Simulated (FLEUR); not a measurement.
# Collinear magnetic orders of NaCoO2 with FLEUR, part 2 of 2

Does NaCoO2 prefer parallel or opposed moments?

FLEUR MaX-R8.1; PBEsol; all-electron FLAPW, Dirac cores, scalar-relativistic bands.

So far. Step 2 (Run 1 (ferro +)): After 40 cycles the seed has died away: no moment is left.

## 4. Start 3: antiferro q=(1/2,1/2,1/2) +-

Another pattern of signs weighs the neighbour shells otherwise.

This order needs a doubled cell of 8 atoms. The mesh is halved along the doubled vector, so that both cells sample the same points. The k list default-1 (kpts.xml, not shown) is a Γ-centred 4×8×8 mesh.

File inp.xml:

```
<?xml version="1.0" encoding="UTF-8" standalone="no"?>
<fleurInput fleurInputVersion="0.39">
   <comment>
      NaCoO2
   </comment>
   <calculationSetup>
      <cutoffs Kmax="4.4" Gmax="13.2" GmaxXC="13.2" numbands="0"/>
      <scfLoop itmax="130" minDistance="0.00002" maxIterBroyd="15" imix="Anderson" alpha="0.05" precondParam="0.0" spinf="2.0" sdNocoIR="T"/>
      <coreElectrons ctail="T" frcor="F" kcrel="0" coretail_lmax="0"/>
      <xcFunctional name="PBEs" relativisticCorrections="F"/>
      <magnetism jspins="2"/>
      <soc l_soc="F" theta="0.0" phi="0.0" spav="F"/>
      <expertModes spex="0" secvar="F"/>
      <geometryOptimization l_f="F" forcealpha="1.0" forcemix="BFGS" epsdisp="0.00001" epsforce="0.00001"/>
      <ldaU l_linMix="F" mixParam="0.05" spinf="1.0"/>
   </calculationSetup>
   <cell>
      <bzIntegration valenceElectrons="76.0" mode="hist" fermiSmearingEnergy="0.00110248">
         <kPointListSelection listName="default-1"/>
         <xi:include xmlns:xi="http://www.w3.org/2001/XInclude" href="kpts.xml"> </xi:include>
      </bzIntegration>
      <xi:include xmlns:xi="http://www.w3.org/2001/XInclude" href="sym.xml"> </xi:include>
      <bulkLattice scale="1.0">
         <bravaisMatrix>
            <row-1>    5.4449985845457576     3.1436713983933262    19.4515373523075397</row-1>
            <row-2>    0.0000000000188973     3.1436713983933262    19.4515373523075397</row-2>
            <row-3>    2.7224992922917761    -1.5718356993856357    19.4515373522697459</row-3>
         </bravaisMatrix>
      </bulkLattice>
   </cell>
   <atomSpecies>
      <species name="Sodium (Na)" element="Na" atomicNumber="11">
         <mtSphere radius="2.65" gridPoints="877" logIncrement="0.013"/>
         <atomicCutoffs lmax="10" lnonsphr="8"/>
         <electronConfig flipSpins="F">
            <coreConfig>(1s1/2)</coreConfig>
            <valenceConfig>(2s1/2) (2p1/2) (2p3/2) (3s1/2)</valenceConfig>
            <stateOccupation state="(3s1/2)" spinUp="0.500000" spinDown="0.500000"/>
         </electronConfig>
         <energyParameters s="3" p="3" d="3" f="4"/>
         <lo type="SCLO" l="0" n="2" eDeriv="0"/>
         <lo type="SCLO" l="1" n="2" eDeriv="0"/>
      </species>
      <species name="Cobalt (Co3.000" element="Co" atomicNumber="27">
         <mtSphere radius="2.28" gridPoints="753" logIncrement="0.016"/>
         <atomicCutoffs lmax="8" lnonsphr="6"/>
         <electronConfig flipSpins="F">
            <coreConfig>(1s1/2) (2s1/2) (2p1/2) (2p3/2)</coreConfig>
            <valenceConfig>(3s1/2) (3p1/2) (3p3/2) (4s1/2) (3d3/2) (3d5/2)</valenceConfig>
            <stateOccupation state="(3d3/2)" spinUp="2.0" spinDown="0.8"/>
            <stateOccupation state="(3d5/2)" spinUp="3.0" spinDown="1.2"/>
         </electronConfig>
         <energyParameters s="4" p="4" d="3" f="4"/>
         <lo type="SCLO" l="0" n="3" eDeriv="0"/>
         <lo type="SCLO" l="1" n="3" eDeriv="0"/>
      </species>
      <species name="Cobalt (Co-3.000" element="Co" atomicNumber="27">
         <mtSphere radius="2.28" gridPoints="753" logIncrement="0.016"/>
         <atomicCutoffs lmax="8" lnonsphr="6"/>
         <electronConfig flipSpins="F">
            <coreConfig>(1s1/2) (2s1/2) (2p1/2) (2p3/2)</coreConfig>
            <valenceConfig>(3s1/2) (3p1/2) (3p3/2) (4s1/2) (3d3/2) (3d5/2)</valenceConfig>
            <stateOccupation state="(3d3/2)" spinUp="0.8" spinDown="2.0"/>
            <stateOccupation state="(3d5/2)" spinUp="1.2" spinDown="3.0"/>
         </electronConfig>
         <energyParameters s="4" p="4" d="3" f="4"/>
         <lo type="SCLO" l="0" n="3" eDeriv="0"/>
         <lo type="SCLO" l="1" n="3" eDeriv="0"/>
      </species>
      <species name="Oxygen (O)" element="O" atomicNumber="8">
         <mtSphere radius="1.29" gridPoints="427" logIncrement="0.024"/>
         <atomicCutoffs lmax="6" lnonsphr="4"/>
         <electronConfig flipSpins="F">
            <coreConfig>(1s1/2)</coreConfig>
            <valenceConfig>(2s1/2) (2p1/2) (2p3/2)</valenceConfig>
            <stateOccupation state="(2p1/2)" spinUp="0.666667" spinDown="0.666667"/>
            <stateOccupation state="(2p3/2)" spinUp="1.333333" spinDown="1.333333"/>
         </electronConfig>
         <energyParameters s="2" p="2" d="3" f="4"/>
      </species>
   </atomSpecies>
   <atomGroups>
      <atomGroup species="Sodium (Na)">
         <relPos label="                   1">-1.000/4.000 .0000000000 .0000000000</relPos>
         <relPos label="                   2">1.000/4.000 .0000000000 .0000000000</relPos>
         <force calculate="T" relaxXYZ="TTT"/>
      </atomGroup>
      <atomGroup species="Cobalt (Co3.000">
         <relPos label="                   3">1.000/2.000 1.000/2.000 1.000/2.000</relPos>
         <force calculate="T" relaxXYZ="TTT"/>
      </atomGroup>
      <atomGroup species="Cobalt (Co-3.000">
         <relPos label="                   4">.0000000000 1.000/2.000 1.000/2.000</relPos>
         <force calculate="T" relaxXYZ="TTT"/>
      </atomGroup>
      <atomGroup species="Oxygen (O)">
         <relPos label="                   5">-.3652964700 .2305929400 .2305929400</relPos>
         <relPos label="                   7">.3652964700 -.2305929400 -.2305929400</relPos>
         <force calculate="T" relaxXYZ="TTT"/>
      </atomGroup>
      <atomGroup species="Oxygen (O)">
         <relPos label="                   6">.1347035300 .2305929400 .2305929400</relPos>
         <relPos label="                   8">-.1347035300 -.2305929400 -.2305929400</relPos>
         <force calculate="T" relaxXYZ="TTT"/>
      </atomGroup>
   </atomGroups>
   <output dos="F" band="F" slice="F">
      <bandDOS minEnergy="-.5*Htr" maxEnergy="0.5*Htr" sigma="0.015" storeEVData="T"/>
      <plotting iplot="0" polar="F">
         <plot TwoD="T" vec1="  1.0  0.0  0.0" vec2="  0.0  1.0  0.0" vec3="  0.0  0.0  1.0" zero="  0.0  0.0  0.0" file="plot"/>
      </plotting>
      <moessbauerParams electricFieldGradient="F" isomerShift="F" coreHyperfine="F" valenceHyperfine="F"/>
   </output>
</fleurInput>
```

File crystal.txt:

```
NaCoO2
&input film=F cartesian=F /
2.88136916438  1.66355926262  10.29331028401
0.00000000001  1.66355926262  10.29331028401
1.44068458220  -0.83177963141  10.29331028399
1.8897261246
1.0 1.0 1.0

8
11 0.00000000000  0.00000000000  0.00000000000
11 0.50000000000  0.00000000000  0.00000000000
27 0.75000000000  0.50000000000  0.50000000000 : 3.000
27 0.25000000000  0.50000000000  0.50000000000 : -3.000
8 0.88470353000  0.23059294000  0.23059294000
8 0.38470353000  0.23059294000  0.23059294000
8 0.61529647000  0.76940706000  0.76940706000
8 0.11529647000  0.76940706000  0.76940706000

&kpt div1=4 div2=8 div3=8 gamma=T /
```

On the command line:

```console
OMP_NUM_THREADS=1 inpgen -f crystal.txt > inpgen.log  # inp.xml is then edited as shown
OMP_NUM_THREADS=1 mpirun -n 4 fleur_MPI > fleur.log
```

The program printed:

```text
[banner, memory and clock lines left out]
Welcome to FLEUR        (www.flapw.de)
      MaX-Release 8.1          (www.max-centre.eu)

 ========== k-point set info ==========
 Selected k-point list: default-1
 k-point list type: mesh
 0 x 0 x 0
 Number of k points: 80

 [... set-up left out ...]
 Iteration:     1   Distance:      29.96482583 me/bohr^3
 Iteration:     2   Distance:      23.74095163 me/bohr^3
 Iteration:     3   Distance:      19.73470619 me/bohr^3
 Iteration:     4   Distance:      18.59186223 me/bohr^3
 Iteration:     5   Distance:      18.49997649 me/bohr^3
[...]
<sumOfEigenvalues value="    -1911.9121729414">
               <coreElectrons value="-1869.5631735864"/>
               <valenceElectrons value="-42.3489993550"/>
            </sumOfEigenvalues>
         [... left out ...]
            <freeEnergy value="-3408.5951929534"/>
            <extrapolationTo0K value="-3408.5947785181"/>
         </totalEnergy>
         <densityConvergence units="me/bohr^3">
            <chargeDensity spin="1" distance="13.0819212089"/>
            <chargeDensity spin="2" distance="10.0623454363"/>
            <overallChargeDensity distance="11.5926227177"/>
            <spinDensity distance="20.2579864477"/>
         </densityConvergence>
      </iteration>
```

Run time: 11 min. Hardware: 4 MPI ranks of Intel Xeon Platinum 8488C (Sapphire Rapids), shared host; peak memory 0.96 GiB.

The run was cut off at its time limit.

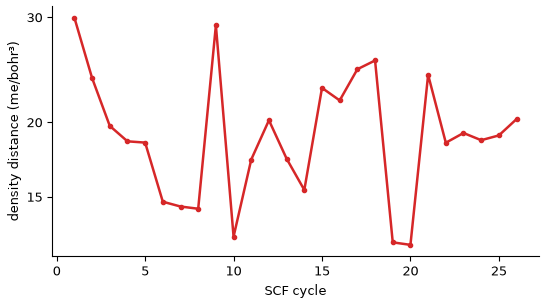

Distance of input and output densities by cycle.

After 26 cycles the density distance stands at 20 me/bohr³, above the threshold of 2e-05.

## 5. Start 4: no spin polarisation

A spinless run gives the zero against which the gain from the moments is read.

The k list default-1 (kpts.xml, not shown) is a Γ-centred 8×8×8 mesh.

File inp.xml:

```
<?xml version="1.0" encoding="UTF-8" standalone="no"?>
<fleurInput fleurInputVersion="0.39">
   <comment>
      NaCoO2
   </comment>
   <calculationSetup>
      <cutoffs Kmax="4.4" Gmax="13.2" GmaxXC="13.2" numbands="0"/>
      <scfLoop itmax="130" minDistance="0.00002" maxIterBroyd="15" imix="Anderson" alpha="0.05" precondParam="0.0" spinf="2.0" sdNocoIR="T"/>
      <coreElectrons ctail="T" frcor="F" kcrel="0" coretail_lmax="0"/>
      <xcFunctional name="PBEs" relativisticCorrections="F"/>
      <magnetism jspins="1"/>
      <soc l_soc="F" theta="0.0" phi="0.0" spav="F"/>
      <expertModes spex="0" secvar="F"/>
      <geometryOptimization l_f="F" forcealpha="1.0" forcemix="BFGS" epsdisp="0.00001" epsforce="0.00001"/>
      <ldaU l_linMix="F" mixParam="0.05" spinf="1.0"/>
   </calculationSetup>
   <cell>
      <bzIntegration valenceElectrons="38.0" mode="hist" fermiSmearingEnergy="0.00110248">
         <kPointListSelection listName="default-1"/>
         <xi:include xmlns:xi="http://www.w3.org/2001/XInclude" href="kpts.xml"> </xi:include>
      </bzIntegration>
      <xi:include xmlns:xi="http://www.w3.org/2001/XInclude" href="sym.xml"> </xi:include>
      <bulkLattice scale="1.0">
         <bravaisMatrix>
            <row-1>    2.7224992922728788     1.5718356991966631     9.7257686761443232</row-1>
            <row-2>   -2.7224992922728788     1.5718356991966631     9.7257686761443232</row-2>
            <row-3>    0.0000000000000000    -3.1436713985634013     9.7257686761254245</row-3>
         </bravaisMatrix>
      </bulkLattice>
   </cell>
   <atomSpecies>
      <species name="Sodium (Na)" element="Na" atomicNumber="11">
         <mtSphere radius="2.65" gridPoints="877" logIncrement="0.013"/>
         <atomicCutoffs lmax="10" lnonsphr="8"/>
         <electronConfig flipSpins="F">
            <coreConfig>(1s1/2)</coreConfig>
            <valenceConfig>(2s1/2) (2p1/2) (2p3/2) (3s1/2)</valenceConfig>
            <stateOccupation state="(3s1/2)" spinUp="0.500000" spinDown="0.500000"/>
         </electronConfig>
         <energyParameters s="3" p="3" d="3" f="4"/>
         <lo type="SCLO" l="0" n="2" eDeriv="0"/>
         <lo type="SCLO" l="1" n="2" eDeriv="0"/>
      </species>
      <species name="Cobalt (Co)" element="Co" atomicNumber="27">
         <mtSphere radius="2.28" gridPoints="753" logIncrement="0.016"/>
         <atomicCutoffs lmax="8" lnonsphr="6"/>
         <electronConfig flipSpins="F">
            <coreConfig>(1s1/2) (2s1/2) (2p1/2) (2p3/2)</coreConfig>
            <valenceConfig>(3s1/2) (3p1/2) (3p3/2) (4s1/2) (3d3/2) (3d5/2)</valenceConfig>
            <stateOccupation state="(3d3/2)" spinUp="1.400000" spinDown="1.400000"/>
            <stateOccupation state="(3d5/2)" spinUp="2.100000" spinDown="2.100000"/>
         </electronConfig>
         <energyParameters s="4" p="4" d="3" f="4"/>
         <lo type="SCLO" l="0" n="3" eDeriv="0"/>
         <lo type="SCLO" l="1" n="3" eDeriv="0"/>
      </species>
      <species name="Oxygen (O)" element="O" atomicNumber="8">
         <mtSphere radius="1.29" gridPoints="427" logIncrement="0.024"/>
         <atomicCutoffs lmax="6" lnonsphr="4"/>
         <electronConfig flipSpins="F">
            <coreConfig>(1s1/2)</coreConfig>
            <valenceConfig>(2s1/2) (2p1/2) (2p3/2)</valenceConfig>
            <stateOccupation state="(2p1/2)" spinUp="0.666667" spinDown="0.666667"/>
            <stateOccupation state="(2p3/2)" spinUp="1.333333" spinDown="1.333333"/>
         </electronConfig>
         <energyParameters s="2" p="2" d="3" f="4"/>
      </species>
   </atomSpecies>
   <atomGroups>
      <atomGroup species="Sodium (Na)">
         <relPos label="                   1">.0000000000 .0000000000 .0000000000</relPos>
         <force calculate="T" relaxXYZ="TTT"/>
      </atomGroup>
      <atomGroup species="Cobalt (Co)">
         <relPos label="                   2">1.000/2.000 1.000/2.000 1.000/2.000</relPos>
         <force calculate="T" relaxXYZ="TTT"/>
      </atomGroup>
      <atomGroup species="Oxygen (O)">
         <relPos label="                   3">.2305929400 .2305929400 .2305929400</relPos>
         <relPos label="                   4">-.2305929400 -.2305929400 -.2305929400</relPos>
         <force calculate="T" relaxXYZ="TTT"/>
      </atomGroup>
   </atomGroups>
   <output dos="F" band="F" slice="F">
      <bandDOS minEnergy="-.5*Htr" maxEnergy="0.5*Htr" sigma="0.015" storeEVData="T"/>
      <plotting iplot="0" polar="F">
         <plot TwoD="T" vec1="  1.0  0.0  0.0" vec2="  0.0  1.0  0.0" vec3="  0.0  0.0  1.0" zero="  0.0  0.0  0.0" file="plot"/>
      </plotting>
      <moessbauerParams electricFieldGradient="F" isomerShift="F" coreHyperfine="F" valenceHyperfine="F"/>
   </output>
</fleurInput>
```

File crystal.txt:

```
NaCoO2
&input film=F cartesian=F /
1.44068458219  0.83177963131  5.14665514200
-1.44068458219  0.83177963131  5.14665514200
0.00000000000  -1.66355926271  5.14665514199
1.8897261246
1.0 1.0 1.0

4
11 0.00000000000  0.00000000000  0.00000000000
27 0.50000000000  0.50000000000  0.50000000000
8 0.23059294000  0.23059294000  0.23059294000
8 0.76940706000  0.76940706000  0.76940706000

&kpt div1=8 div2=8 div3=8 gamma=T /
```

The program printed:

```text
[banner, memory and clock lines left out]
Welcome to FLEUR        (www.flapw.de)
      MaX-Release 8.1          (www.max-centre.eu)

 ========== k-point set info ==========
 Selected k-point list: default-1
 k-point list type: mesh
 0 x 0 x 0
 Number of k points: 68

 [... set-up left out ...]
 Iteration:     1   Distance:      44.66221741 me/bohr^3
 Iteration:     2   Distance:      39.95130478 me/bohr^3
 Iteration:     3   Distance:      24.26379835 me/bohr^3
 Iteration:     4   Distance:      28.79844541 me/bohr^3
 Iteration:     5   Distance:      23.08271443 me/bohr^3
[...]
<FermiEnergy value="0.3420646520" units="Htr"/>
         [... left out ...]
         <totalEnergy value="    -1704.3478726418" units="Htr">
            <sumOfEigenvalues value="     -955.1387548397">
               <coreElectrons value="-934.5433714005"/>
               <valenceElectrons value="-20.5953834392"/>
            </sumOfEigenvalues>
         [... left out ...]
            <freeEnergy value="-1704.3478726418"/>
            <extrapolationTo0K value="-1704.3478726418"/>
         </totalEnergy>
         <densityConvergence units="me/bohr^3">
            <chargeDensity spin="1" distance="0.0000081749"/>
         </densityConvergence>
      </iteration>
```

Elapsed: 33 s, on 4 MPI ranks; peak memory 0.29 GiB; 2.2 min of CPU time.

Read from the output:

* free energy: -46377.6683 eV
* program's band gap on this mesh (in a metal only a level spacing): 0.8814 eV
* final state: non-magnetic (no spin polarisation)

It ends in the same state without moments as the first start; the 1.9e-4 meV a seeded atom between them is numerical noise.

## 6. Ranking

Free energies are divided by the number of seeded atoms, so that cells of unlike size compare. Wavevectors q in the names are fractions of the primitive cell's reciprocal vectors.

Orders:

```
               start   final state  typed order kept  energy over the lowest (meV a seeded atom)  largest sphere moment (μB)  net moment (μB a primitive cell)  mesh matched  CPU time (s)
             ferro +  non-magnetic                no                                           0                           0                                 0           yes         412.9
no spin polarisation  non-magnetic                 -                                     1.85e-4                           0                                 0           yes         131.6
```

## 7. Outcome

```
lower run                : without moments
largest site spin moment : 0 μB
```

**Reading.** No opposed order could be compared. The parallel start holds moments up to 0 μB. 2 starts gave no converged result and are missing from the ranking; a lower order may hide there. No antiferromagnetic order was obtained, so the session says nothing on how the moments order.

[Logs and program files are shortened in this print: banners, set-up blocks, solver, clock and traceback lines can be left out without a mark of their own.]

[Logs are printed without paths, hosts, clocks, repeated set-up lines and the standing remarks that a program may print on its own settings, such as how far it seeks lower states.]

[Hosts, paths, dates, database ids (printed as entryN), source tags and the programs' standing remarks are cut or masked in the printed files.]

[Where a cell is said to come from a database of computed structures, the database is the Materials Project.]
